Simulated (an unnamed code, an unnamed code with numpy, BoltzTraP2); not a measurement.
BP, space group F-43m: electron mobility against temperature.

Computed with the unnamed code with numpy post-processing: DFT LDA, scalar-relativistic, plane waves, PAW. Settings: masses from DFT LDA, scalar-relativistic, plane waves, PAW, coupling from DFT LDA, scalar-relativistic, plane waves, PAW, high-frequency dielectric tensor 9.197, static dielectric tensor 9.317, LO energy 99.19 meV, effective (Hellwarth-Biaggio B), longitudinal modulus 373.4 GPa, potential reference electrostatic potential at the nuclei, electron DOS mass 0.396 m_e, one valley and band, electron conductivity mass 0.309 m_e, electron valleys or bands 6, hole DOS mass 0.505 m_e, one valley and band, hole conductivity mass 0.34 m_e, hole valleys or bands 3, hole deformation potential 1.73 eV (0.5 at least). The relaxation-time mobilities include in-scattering, computed again from the inputs after a first pass without it. Two models stand side by side: the polaron model dresses the carrier and counts polar modes alone, while the relaxation-time model keeps the bare mass and adds acoustic and impurity scattering, so their mobilities need not agree. Hellwarth's formula also reads low where kT is well under the phonon energy, by about 3kT/2ħω. Semilocal functionals usually give gaps that are too small, and light masses that are too light along with them.

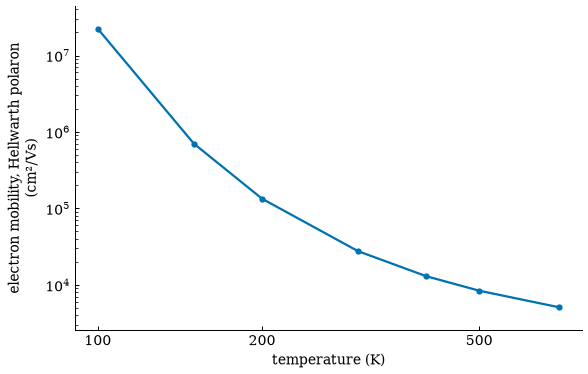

Electron mobility, Hellwarth polaron, plotted against temperature.

What are the main numbers here, and why do they look so?

The electron mobility, Hellwarth polaron is 27600 cm²/Vs at 300 K. More phonons scatter more, so the phonon-limited mobility falls as the temperature rises.

Models at n = N_ionised = 1e16 cm^-3; no intervalley or optical deformation scattering. Table of electron mobility, Hellwarth polaron by temperature:

| temperature (K) | electron mobility, Hellwarth polaron (cm²/Vs) |
| --- | --- |
| 100 | 2.2e7 |
| 150 | 7.0e5 |
| 200 | 1.3e5 |
| 300 | 27600 |
| 400 | 13000 |
| 500 | 8410 |
| 700 | 5110 |

Wall times in the study that this comes from, which may hold more runs than are used here (BP, 2 atoms), all on 2 threads of Arm Neoverse V1, shared host:

| program | run | level | k-mesh | cutoff | dense mesh | runs | wall time |
| --- | --- | --- | --- | --- | --- | --- | --- |
| unnamed code | SCF | LDA | 6×6×6 | 420 eV | – | 1 | 0.42 s |
| unnamed code | SCF | LDA | 10×10×10 | 420 eV | – | 2 | 0.92 to 1.1 s each |
| unnamed code | SCF, dense-mesh levels and bands, from a saved state | LDA | 10×10×10 | 420 eV | 24×24×24 | 1 | 5.4 s |
| unnamed code | SCF and states at listed k-points, from a saved state | LDA | 10×10×10 | 420 eV | – | 3 | 1.2 to 2.1 s each |
| BoltzTraP2 | BoltzTraP2 interpolation and integration | LDA | – | – | 24×24×24 | 1 | 8.8 s |
| unnamed code | SCF and states at listed k-points | LDA | 8×8×8 | 420 eV | – | 4 | 0.88 to 1.4 s each |
| unnamed code | SCF | LDA | 8×8×8 | 420 eV | – | 3 | 0.57 to 0.95 s each |
| unnamed code | relaxation of atoms and states at listed k-points | LDA | 8×8×8 | 420 eV | – | 2 | 4.3 to 4.5 s each |
| unnamed code | SCF (altered settings) | LDA | 8×8×8 | 420 eV | – | 1 | 0.43 s |
| unnamed code | DFPT phonons | LDA | 10×10×10 | 420 eV | – | 1 | 14 s |
| unnamed code | SCF | r2SCAN | 10×10×10 | 500 eV | – | 1 | 1.8 s |
| unnamed code | SCF, dense-mesh levels and bands, from a saved state | r2SCAN | 10×10×10 | 500 eV | 22×22×22 | 1 | 7.4 s |
| unnamed code | SCF and states at listed k-points, from a saved state | r2SCAN | 10×10×10 | 500 eV | – | 3 | 1.9 to 3.4 s each |
| BoltzTraP2 | BoltzTraP2 interpolation and integration | r2SCAN | – | – | 22×22×22 | 1 | 9.8 s |

[Hosts, paths, dates, database ids (printed as entryN), source tags and the programs' standing remarks are cut or masked in the printed files.]
